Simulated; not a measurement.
## What CsPbCl3 (Pm-3m) distorts into

Which phase does CsPbCl3 (Pm-3m) fall into along its unstable mode, and how much energy does it gain?

Program: an electronic-structure code. Level of theory: DFT PBEsol, scalar-relativistic, plane waves, PAW; PAW set soft_1. Results are calculated unless marked as measured.

### Step 1. The structure

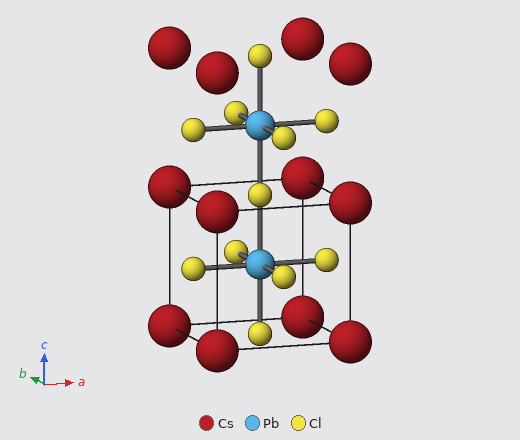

The cell as given, slightly off an axis (caesium red, lead blue, chlorine yellow). 1×1×2 cells are drawn. Some periodic images of atoms are drawn too.

### Step 2. Phonons on a q mesh

The cell comes from relaxations at this level that are not shown. Stability and thermal properties need the whole zone. Linear response on a 2×2×2 q mesh gives force constants as far as a supercell of that size would, and the tensors from the zone-centre run are typed in so that the long-range dipole term is interpolated apart.

Contents of input.yaml:

```yaml
crystal:
  lattice:
    - [5.6186639858, 0.0, 0.0]
    - [0.0, 5.6186639858, 0.0]
    - [0.0, 0.0, 5.6186639858]
  atoms:
    - { symbol: Cs, position: [0.0, 0.0, 0.0] }
    - { symbol: Pb, position: [0.5, 0.5, 0.5] }
    - { symbol: Cl, position: [0.5, 0.5, 0.0] }
    - { symbol: Cl, position: [0.0, 0.5, 0.5] }
    - { symbol: Cl, position: [0.5, 0.0, 0.5] }
kpoints:
  mp_grid: { grid: [8, 8, 8] }
hamiltonian:
  xc: pbesol
  pseudopotentials: { kind: paw, paw: { folder: soft_1 }, xc_functional: pbe }
scf:
  occupations: { method: fixed }
output:
  eigenvalues: true
phonons:
  method: dfpt
  qmesh: [2, 2, 2]
  temperatures: { t_max: 1000, t_step: 50 }
  qpath:
    path:
      - [[0.0, 0.0, 0.0], [0.0, 0.5, 0.0], [0.5, 0.5, 0.0], [0.0, 0.0, 0.0], [0.5, 0.5, 0.5], [0.0, 0.5, 0.0]]
      - [[0.5, 0.5, 0.5], [0.5, 0.5, 0.0]]
    npoints: 10
  non_analytic_term:
    high_frequency_dielectric_tensor: [[4.0422, 0.0, 0.0], [0.0, 4.0422, 0.0], [0.0, 0.0, 4.0422]]
    born_effective_charges:
      - { species: Cs, tensor: [[1.3223, 0.0, 0.0], [0.0, 1.3223, 0.0], [0.0, 0.0, 1.3223]] }
      - { species: Pb, tensor: [[3.9503, 0.0, 0.0], [0.0, 3.9503, 0.0], [0.0, 0.0, 3.9503]] }
      - { species: Cl, tensor: [[-0.724, 0.0, 0.0], [0.0, -0.724, 0.0], [0.0, 0.0, -3.8247]] }
      - { species: Cl, tensor: [[-3.8247, 0.0, 0.0], [0.0, -0.724, 0.0], [0.0, 0.0, -0.724]] }
      - { species: Cl, tensor: [[-0.724, 0.0, 0.0], [0.0, -3.8247, 0.0], [0.0, 0.0, -0.724]] }
    source: "zone-centre run at this cell"
```

Command:

```
$ dft run input.yaml --threads 4 --pin off --max-ram 10240MiB --backend cpu --events-out ev --progress --plain --runs-dir out
```

Numbers of over 12 decimals in the logs are rounded to 6 here.

The log of the run:

```text
Engine: dft, aarch64-unknown-linux-gnu
Pseudopotentials: kind: paw
Pseudopotential: Cs, paw, valence charge 9, recommended cutoff 420 eV (normal), soft_1/Cs.paw
Pseudopotential: Pb, paw, valence charge 14, recommended cutoff 420 eV (normal), soft_1/Pb.paw
Pseudopotential: Cl, paw, valence charge 7, recommended cutoff 420 eV (normal), soft_1/Cl.paw
Functional definition: PBEsol
  exchange = pbesol_x
  correlation = pbesol_c
Crystal: 5 atoms, lattice volume = 177.378 Å³
Basis set: ecut = 420 eV, 3431 PW (Γ), exchange–correlation on 80×80×80 points (8 copies of the dense FFT grid, shifted against one another)
Bands: 27, of which v1, the nominal top of the filled ones, is band 22 counted from 1 (21 counted from 0)
Symmetry: 48 space group operations
k-points: 35 of 512
Non-local potential: Cs, projectors of the file, l = 0: 3, l = 1: 2, l = 2: 2, l = 3: 2
Non-local potential: Pb, projectors of the file, l = 0: 2, l = 1: 2, l = 2: 2, l = 3: 1
Non-local potential: Cl, projectors of the file, l = 0: 2, l = 1: 2, l = 2: 1
PAW form: soft (Blöchl's): semilocal exchange-correlation on the pseudo side does not see the compensation charge
PAW frozen core: Cs, regenerated for the run's functional, and the local potential with it (the file was generated under x = pbe(κ = 0.804, μ = 0.219515), c = pbe(β = 0.066725))
PAW frozen core: Pb, regenerated for the run's functional, and the local potential with it (the file was generated under x = pbe(κ = 0.804, μ = 0.219515), c = pbe(β = 0.066725))
PAW frozen core: Cl, regenerated for the run's functional, and the local potential with it (the file was generated under x = pbe(κ = 0.804, μ = 0.219515), c = pbe(β = 0.066725))
PAW one-centre angular grid: Cs, 194 points (default); XC on 64 Gauss nodes
PAW one-centre angular grid: Pb, 590 points (default); XC on 64 Gauss nodes
PAW one-centre angular grid: Cl, 110 points (default); XC on 64 Gauss nodes
Initial density: superposition of atomic densities (chi_scale 0.1, normalization cell, long waves kept (reshape's long-wave potential 0.01 eV rms))
Initial wavefunctions: pseudopotential atomic-orbital guess
Functional: x = pbesol(κ = 0.804, μ = 0.123457), c = pbesol(β = 0.046)
SCF iter   1: F=—  HF=-20534.057203 eV  |F-HF|=—  |Δ(HF+E_count)|=         —  Δρ=2.39e-2  dr2=2.20e0  ethr=3.10e-3  ⟨swp⟩=5.0  Hψ=3979  notcnv=0  defer=61
preconditioner: auto → Resta (q_TF=auto, 2.163 Å⁻¹)  ε∞=3.0  [insulator: Δε(μ)=1.496 eV  Ē_g=12.630 eV  n_scr=26 (ndim 8)  ℏωp=18.1 eV  f_vac=0.014  ε∞_Penn≈3.0]
SCF iter   2: F=—  HF=-20533.316899 eV  |F-HF|=—  |Δ(HF+E_count)|=   7.40e-1  Δρ=1.08e-2  dr2=6.67e-1  ethr=3.10e-3  ⟨swp⟩=3.6  Hψ=2168  notcnv=0  defer=73
SCF iter   3: F=—  HF=-20532.999054 eV  |F-HF|=—  |Δ(HF+E_count)|=   3.18e-1  Δρ=3.19e-3  dr2=5.25e-2  ethr=1.52e-3  ⟨swp⟩=3.7  Hψ=2169  notcnv=0  defer=94
SCF iter   4: F=—  HF=-20532.980824 eV  |F-HF|=—  |Δ(HF+E_count)|=   1.82e-2  Δρ=1.16e-3  dr2=3.28e-3  ethr=1.19e-4  ⟨swp⟩=3.1  Hψ=1789  notcnv=0  defer=97
SCF iter   5: F=—  HF=-20532.982001 eV  |F-HF|=—  |Δ(HF+E_count)|=   1.18e-3  Δρ=1.95e-4  dr2=7.19e-5  ethr=7.47e-6  ⟨swp⟩=2.9  Hψ=1549  notcnv=0  defer=102
SCF iter   6: F=—  HF=-20532.982109 eV  |F-HF|=—  |Δ(HF+E_count)|=   1.08e-4  Δρ=2.57e-5  dr2=1.24e-6  ethr=1.63e-7  ⟨swp⟩=2.0  Hψ=1701  notcnv=0  defer=102
SCF iter   7: F=—  HF=-20532.982114 eV  |F-HF|=—  |Δ(HF+E_count)|=   4.79e-6  Δρ=7.02e-6  dr2=6.36e-8  ethr=2.81e-9  ⟨swp⟩=2.0  Hψ=1676  notcnv=0  defer=94
SCF iter   8: F=—  HF=-20532.982114 eV  |F-HF|=—  |Δ(HF+E_count)|=   3.22e-8  Δρ=1.34e-6  dr2=2.83e-9  ethr=1.44e-10  ⟨swp⟩=2.0  Hψ=1645  notcnv=0  defer=94
SCF iter   9: F=—  HF=-20532.982114 eV  |F-HF|=—  |Δ(HF+E_count)|=   2.23e-9  Δρ=2.31e-7  dr2=9.78e-11  ethr=6.44e-12  ⟨swp⟩=2.0  Hψ=1645  notcnv=0  defer=94
SCF iter  10: F=-20532.982114 eV  HF=-20532.982114 eV  |F-HF|=2.18e-11  |Δ(HF+E_count)|=  2.15e-10  Δρ=4.11e-8  dr2=5.09e-12  ethr=1.00e-12  ⟨swp⟩=16.3  Hψ=7225  notcnv=0
SCF 1 converged in 10 iterations: F = -20532.982114 eV  dr2 = 5.09e-12
  greatest PAW one-centre occupation: 0.982 electrons in one spin orbital (limit 2), on the Pb atom at site 1 (counted from 0), in its partial waves of l = 2
NSCF: frozen V_eff on 35 k-points
NSCF: frozen V_eff on 125 k-points
DFPT response loops at q = (0, 0, 0) (fractional): preconditioner auto → Resta (q_TF=auto, 2.163 Å⁻¹)  ε∞=5.7 (no band partly filled); β = 1.00, the filter's whole step (`scf.mixing.beta` (0.50) is not read by the response loops at its default; to damp them type it under 1.00, their step now; it binds the ground state too); Broyden in place of MSR1
NSCF: frozen V_eff on 250 k-points
DFPT response loops at q = (0, 0, -0.5) (fractional): mixed as the last ones told, above
NSCF: frozen V_eff on 250 k-points
DFPT response loops at q = (0, -0.5, -0.5) (fractional): mixed as the last ones told, above
NSCF: frozen V_eff on 250 k-points
DFPT response loops at q = (-0.5, -0.5, -0.5) (fractional): mixed as the last ones told, above
SCF converged after 10 iterations
Free energy (F): -20532.982114 eV
Harris-Foulkes:  -20532.982114 eV  (|F-HF|=2.18e-11)
Internal energy: -20532.982114 eV  (E = F + TS)
E sigma→0 (E₀):  -20532.982114 eV
Fermi energy:    3.940031 eV
--- Per-component energies (eV) ---
  E_band       = -238.666030
  E_kinetic    = 892.666674
  E_local      = -2617.065289  (includes V_loc(G=0)·N_el)
  E_nonlocal   = 426.043212
  E_hartree    = 983.312846
  E_xc         = -702.547704
  E_vxc        = -624.674680  (∫ρ·V_xc dr)
  E_paw        = -17141.422897  (= ΣΔE_a)
  E_vpaw       = -282.261933  (= ΣTr[D̂ρ^β])
  E_aug_tail   = 0.000328  (compensation charges beyond the density's cutoff)
  E_ewald      = -2374.410915
  E_core_change = 0.441631  (= ΣΔE_core)
  E_smearing   = -0.000000  (= −TS)
  E_closure    = -0.000000  (closes the sum)
  Σ components = -20532.982114   (vs F -20532.982114, Δ=0.00e0)
--- Band table (eV; the first three rows and the last of 35) ---
  k-point 0: bands = [... 18 lower, 1.3639, 1.4693, 1.4693, 1.4693, 7.1920, 8.2004, 8.2004, 9.0863, ... 1 higher]
  k-point 1: bands = [... 18 lower, 1.3491, 1.4532, 1.4532, 1.4672, 7.3422, 8.3044, 8.3127, 9.1335, ... 1 higher]
  k-point 2: bands = [... 18 lower, 1.3131, 1.4144, 1.4144, 1.5540, 7.6987, 8.5055, 8.6085, 8.7305, ... 1 higher]
  k-point 34: bands = [... 18 lower, 1.7941, 1.7941, 1.7941, 3.9400, 5.7837, 5.7837, 5.7837, 8.9584, ... 1 higher]
--- Phonons (Γ-DFPT): 4 representative perturbations + reference (Σ response iterations 14) ---
  ASR residual: 1.105e-4 → 0.000e0 eV/Å²; symmetrization residual: 3.434e-5 eV/Å²
  ASR residual per site (eV/Å²): 1.32e-5 2.26e-5 1.11e-4 1.11e-4 1.11e-4
  Γ frequencies (cm⁻¹): -21.58 -21.58 -21.58 0.00 0.00 0.00 20.40 20.40 20.40 51.83 51.83 51.83 136.03 136.03 136.03
--- Phonons (arbitrary-q DFPT): 4 irreducible q on the 2×2×2 mesh ---
  q = [0.0000, 0.0000, 0.0000] (star 1, of the zone-centre solve; hermiticity 2.80e-5, symmetrization 8.85e-12): -21.58 -21.58 -21.58 -0.00 -0.00 0.00 20.40 20.40 20.40 51.83 51.83 51.83 136.03 136.03 136.03
  q = [0.0000, 0.0000, -0.5000] (star 3, 9 solved perturbations in 975 linear systems a pass and spin channel, the states on 125 of 512 k-point pairs; hermiticity 5.40e-6, symmetrization 3.35e-12): -13.36 -13.36 10.54 10.54 35.26 38.59 42.97 42.97 43.88 43.88 52.08 110.89 136.23 136.23 247.99
  q = [0.0000, -0.5000, -0.5000] (star 3, 9 solved perturbations in 975 linear systems a pass and spin channel, the states on 125 of 512 k-point pairs; hermiticity 6.12e-6, symmetrization 4.21e-13): -47.48 -20.61 -20.61 7.79 34.70 41.37 41.37 45.26 45.26 87.55 102.60 102.60 136.32 220.69 256.76
  q = [-0.5000, -0.5000, -0.5000] (star 1, 4 solved perturbations in 350 linear systems a pass and spin channel, the states on 125 of 512 k-point pairs; hermiticity 7.18e-7, symmetrization 9.74e-12): -47.93 -47.93 -47.93 -11.77 -11.77 -11.77 80.88 80.88 80.88 98.46 98.46 98.46 220.41 220.41 262.75
  sum rule: each row above includes the acoustic sum rule's correction from the zone centre's row sums; it moved no ω² by more than (0.92 cm⁻¹)²
  mesh force constants: q→R imaginary residual 6.58e-18; ASR residual 1.105e-4 → 0.000e0 eV/Å²; symmetrization residual 6.217e-15 eV/Å²
  interpolated dispersion: 63 rows × 15 modes
  density of states and harmonic sums: on the 12×12×12 q-mesh, interpolated from the force constants of a 2×2×2 supercell (with the dipole–dipole term of supplied tensors)
  largest difference from the sums on the solved wave vectors: F 4.76e-2 eV, S 5.10e-5 and C_V 1.74e-5 eV/K
  zero-point energy: 0.064367 eV/cell   skipped modes (ω ≤ 0): 291, of them read as no rigid motion or as one in doubt: 288 (3.414e0 modes/cell left out, lowest -47.93 cm⁻¹)   left out of the sums: 2.28e-1 of the cell's modes: C_V's classical limit lies that fraction below 3 k_B per atom; for a crystal, a wire or a layer, F and S can be off by more, and a phonons.interpolated_qmesh denser along its periods is the remedy for the sampling
```

Elapsed: 6.3 min, on 4 threads of Arm Neoverse V1, shared host; peak memory 1.8 GiB; 25 min of CPU time.

This step gave:

```yaml
gap_on_the_k_mesh: 1.844 eV
volume_per_atom: 35.48 Å³
sum_rule_residual_before_enforcement: 1.11e-4 eV/Å²
lowest_frequency_on_the_path: -47.93 cm⁻¹
point_group: m-3m
highest_frequency_on_the_path_or_at_a_solved_wavevector: 262.8 cm⁻¹
highest_optical_mode_at_the_zone_centre_no_lo_to_term: 136.0 cm⁻¹
lowest_optical_zone_centre_mode: -21.58 cm⁻¹
lowest_mode_on_the_q_mesh_acoustic_modes_at_gamma_apart: -47.93 cm⁻¹
```

Frequencies (cm⁻¹) solved at each irreducible wavevector; negative means imaginary. Frequencies by wavevector, by row:

```
q in reciprocal lattice units  star  mode 1  mode 2  mode 3  mode 4  mode 13  mode 14  mode 15
                        0 0 0     1   -21.6   -21.6   -21.6       0      136      136      136
                     0 0 -0.5     3   -13.4   -13.4    10.5    10.5    136.2    136.2      248
                  0 -0.5 -0.5     3   -47.5   -20.6   -20.6     7.8    136.3    220.7    256.8
               -0.5 -0.5 -0.5     1   -47.9   -47.9   -47.9   -11.8    220.4    220.4    262.8
```

Interpolated from a 2×2×2 q mesh, with the LO-TO term (at Γ the limit along the path; where Γ stands inside the path, tables give the limit on arrival). The phonon branches at the labelled points (cm⁻¹):

```
    point  branch 1  branch 2  branch 3  branch 4  branch 12  branch 13  branch 14  branch 15
        Γ       -22       -22         0         0         56        136        136        232
        X       -13       -13        10        10        111        136        136        248
        M       -48       -21       -21         8        103        136        221        257
        Γ       -22       -22         0         0         56        136        136        232
        R       -48       -48       -48       -12         98        220        220        263
        X       -13       -13        10        10        111        136        136        248
jump to R       -48       -48       -48       -12         98        220        220        263
        M       -48       -21       -21         8        103        136        221        257
```

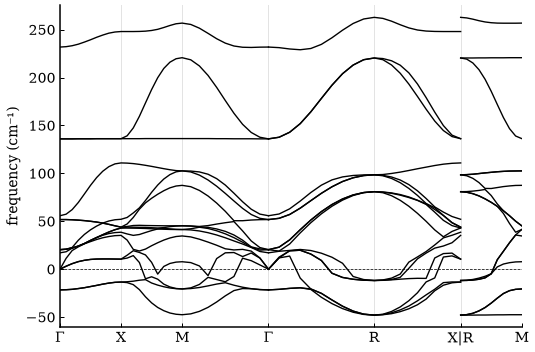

Phonon branches along the path.

Symmetry leaves 4 wavevectors to solve. The lowest mode among them, the acoustic zeros apart, lies at q = (-0.5, -0.5, -0.5) and is imaginary, 47.9i cm⁻¹, so the energy falls along it.

### Step 3. The mode frozen in, largest atomic shift 0 Å

The mode followed lies at q = (-0.5, -0.5, -0.5) with frequency 47.9i cm⁻¹ and is 3-fold degenerate, the softest among the wavevectors solved. At small amplitude the distorted cell has space group no. 167 by a symmetry search on the positions. The undistorted cell that holds it gives the zero of energy on the same k mesh.

System of this step: CsPbCl3. It takes space group Pm-3m (No. 221, cubic). The conventional cell has a = 5.619 Å, b = 5.619 Å, c = 5.619 Å, α = 90.00°, β = 90.00°, γ = 90.00°. Nearest to Cs lie 12 Cl at 3.97 Å. Pb has 6 Cl at 2.81 Å nearest. Nearest to Cl lie 2 Pb at 2.81 Å and 4 Cs at 3.97 Å. Farther neighbours and most contacts between anions are not listed.

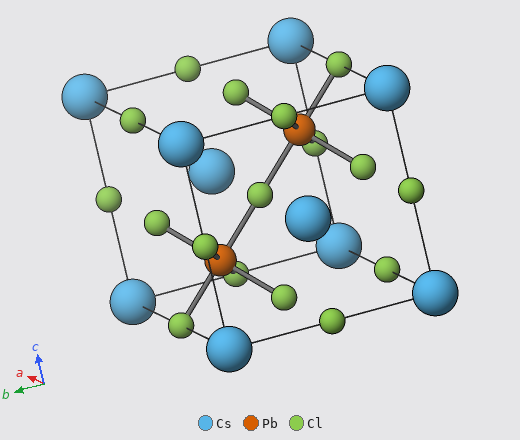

The cell of this step (caesium blue, lead orange, chlorine green). Some periodic images of atoms are drawn too.

Contents of input.yaml:

```yaml
crystal:
  lattice:
    - [5.6186639858, 5.6186639858, 0.0]
    - [5.6186639858, 0.0, 5.6186639858]
    - [5.6186639858, 0.0, -5.6186639858]
  atoms:
    - { symbol: Cs, position: [0.0, 0.0, 0.0] }
    - { symbol: Cs, position: [0.0, 0.5, 0.5] }
    - { symbol: Pb, position: [0.5, 0.25, 0.75] }
    - { symbol: Pb, position: [0.5, 0.75, 0.25] }
    - { symbol: Cl, position: [0.5, 0.0, 0.0] }
    - { symbol: Cl, position: [0.5, 0.5, 0.5] }
    - { symbol: Cl, position: [0.5, 0.0, 0.5] }
    - { symbol: Cl, position: [0.5, 0.5, 0.0] }
    - { symbol: Cl, position: [0.0, 0.5, 0.0] }
    - { symbol: Cl, position: [0.0, 0.0, 0.5] }
kpoints:
  mp_grid: { grid: [6, 6, 6] }
hamiltonian:
  xc: pbesol
  pseudopotentials: { kind: paw, paw: { folder: soft_1 }, xc_functional: pbe }
scf:
  occupations: { method: gaussian, width: 0.02 }
output:
  forces: true
  stress: true
  eigenvalues: true
```

The log of the run:

```text
[...]
Crystal: 10 atoms, lattice volume = 354.756 Å³
Basis set: ecut = 420 eV, 6879 PW (Γ), exchange–correlation on 108×108×108 points (8 copies of the dense FFT grid, shifted against one another)
Bands: 54, of which v1, the nominal top of the filled ones, is band 44 counted from 1 (43 counted from 0)
Symmetry: 96 space group operations
[...]
k-points: 16 of 216
[...]
k-point 0: bands = [... 40 lower, 1.7940, 1.7940, 1.7940, 3.9400, 5.7838, 5.7838, 5.7838, 7.1919, ... 4 higher]
  k-point 1: bands = [... 40 lower, 1.7344, 1.7344, 1.7626, 3.4857, 6.0845, 6.0845, 6.2266, 7.3884, ... 4 higher]
  k-point 2: bands = [... 40 lower, 1.6362, 1.6362, 1.6790, 2.6482, 6.8331, 6.8331, 7.0550, 7.8366, ... 4 higher]
  k-point 15: bands = [... 40 lower, 1.4881, 1.6982, 2.3670, 2.7289, 6.4987, 6.7516, 7.2232, 8.5879, ... 4 higher]
[key lines of the parts left out:]
SCF converged after 8 iterations
Free energy (F): -41065.964603 eV
Fermi energy:    4.861757 eV
P = ⅓ Tr σ = -0.0100 GPa (-0.100 kbar)
```

The job ended after 6.6 s (4 threads; peak memory 0.91 GiB; 25 s of CPU time).

Numbers from this step:

| Property | Result |
| --- | --- |
| pressure | -0.01003 GPa |
| energy from the undistorted cell | 0 meV/atom |

At this level the gap is 1.84 eV on the k-mesh of the self-consistent run, which can miss the band edges.

### Step 4. The mode frozen in, largest atomic shift 0.45 Å

The atoms are moved along the unstable eigenvector, the largest shift by 0.45 Å, with the cell fixed.

input.yaml, the sections that differ from step 3:

```yaml
crystal:
  lattice:
    - [5.6186639858, 5.6186639858, 0.0]
    - [5.6186639858, 0.0, 5.6186639858]
    - [5.6186639858, 0.0, -5.6186639858]
  atoms:
    - { symbol: Cs, position: [0.0, 0.0, 0.0] }
    - { symbol: Cs, position: [0.0, 0.5, 0.5] }
    - { symbol: Pb, position: [0.5, 0.25, 0.75] }
    - { symbol: Pb, position: [0.5, 0.75, 0.25] }
    - { symbol: Cl, position: [0.5566323333, 0.0, 0.0] }
    - { symbol: Cl, position: [0.4433676667, 0.5, 0.5] }
    - { symbol: Cl, position: [0.5566323333, -0.0566323333, 0.5] }
    - { symbol: Cl, position: [0.4433676667, 0.5566323333, 0.0] }
    - { symbol: Cl, position: [0.0, 0.4433676667, 0.0] }
    - { symbol: Cl, position: [0.0, 0.0566323333, 0.5] }
# kpoints, hamiltonian, scf, output: as in step 3
```

The log of the run:

```text
[...]
Crystal: 10 atoms, lattice volume = 354.756 Å³
Basis set: ecut = 420 eV, 6879 PW (Γ), exchange–correlation on 108×108×108 points (8 copies of the dense FFT grid, shifted against one another)
Bands: 54, of which v1, the nominal top of the filled ones, is band 44 counted from 1 (43 counted from 0)
Symmetry: 12 space group operations
[...]
k-points: 32 of 216
[...]
k-point 0: bands = [... 40 lower, 1.6690, 1.6690, 1.7082, 3.5643, 5.7371, 5.7371, 5.7588, 7.3643, ... 4 higher]
  k-point 1: bands = [... 40 lower, 1.6173, 1.6173, 1.7142, 3.2193, 6.0036, 6.0036, 6.1057, 7.5469, ... 4 higher]
  k-point 2: bands = [... 40 lower, 1.5351, 1.5351, 1.7461, 2.5446, 6.6804, 6.6804, 6.8214, 7.8641, ... 4 higher]
  k-point 31: bands = [... 40 lower, 1.5449, 1.5449, 2.1985, 2.1985, 6.5807, 6.5807, 7.6165, 7.6165, ... 4 higher]
[key lines of the parts left out:]
SCF converged after 8 iterations
Free energy (F): -41066.066252 eV
Fermi energy:    4.650632 eV
P = ⅓ Tr σ = -0.4098 GPa (-4.098 kbar)
```

Elapsed: 13 s, on 4 threads; peak memory 1 GiB.

This step gave:

| Property | Result |
| --- | --- |
| pressure | -0.4098 GPa |
| gap on the k-mesh | 2.173 eV |
| energy from the undistorted cell | -10.16 meV/atom |

The energy, extrapolated to zero smearing, is -10.16 meV/atom against the undistorted cell.

The run ends at a pressure of -0.41 GPa, with forces up to 0.015 eV/Å.

### Step 5. Energy along the mode, all amplitudes (two of the runs are shown above)

An imaginary frequency means negative curvature, so the energy should fall and then rise again as anharmonic terms take over.

Numbers from this step:

```yaml
depth_at_the_lowest_point_sampled: 10.16 meV/atom
largest_atomic_shift_at_that_point: 0.45 Å
```

Energy from the parent against largest atomic shift:

```
largest atomic shift (Å)  energy from the parent (meV/atom)
                   0.000                                  0
                   0.040                             -0.143
                   0.080                             -0.566
                   0.140                              -1.68
                   0.220                              -3.89
                   0.320                              -7.15
                   0.450                              -10.2
                   0.600                              -6.78
```

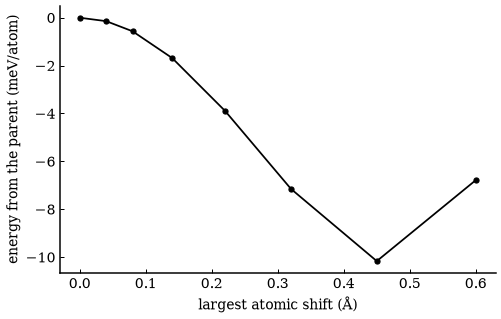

Energy from the parent against largest atomic shift.

Displacement at unit largest shift by atom:

```
atom   x (Å)   y (Å)   z (Å)   size
 Cs1   0.000   0.000   0.000  0.000
 Cs2   0.000   0.000   0.000  0.000
 Pb3   0.000   0.000   0.000  0.000
 Pb4   0.000   0.000   0.000  0.000
 Cl5   0.707   0.707   0.000  1.000
 Cl6  -0.707  -0.707   0.000  1.000
 Cl7   0.000   0.707  -0.707  1.000
 Cl8   0.000  -0.707   0.707  1.000
 Cl9  -0.707   0.000  -0.707  1.000
Cl10   0.707   0.000   0.707  1.000
```

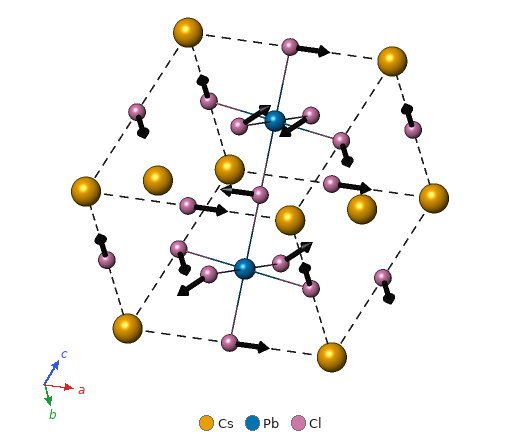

Displacement at unit largest shift as arrows, the longest 1.000 Å. Some periodic images of atoms are drawn too.

The lowest of the steps tried is at 0.45 Å, 10.2 meV/atom below the parent; the bottom of the well need not coincide with a step.

(Part 1 of 2 ends here.)

[Logs are printed without paths, hosts, clocks, repeated set-up lines and the standing remarks that a program may print on its own settings, such as how far it seeks lower states.]

[Hosts, paths, dates, database ids (printed as entryN), source tags and the programs' standing remarks are cut or masked in the printed files.]
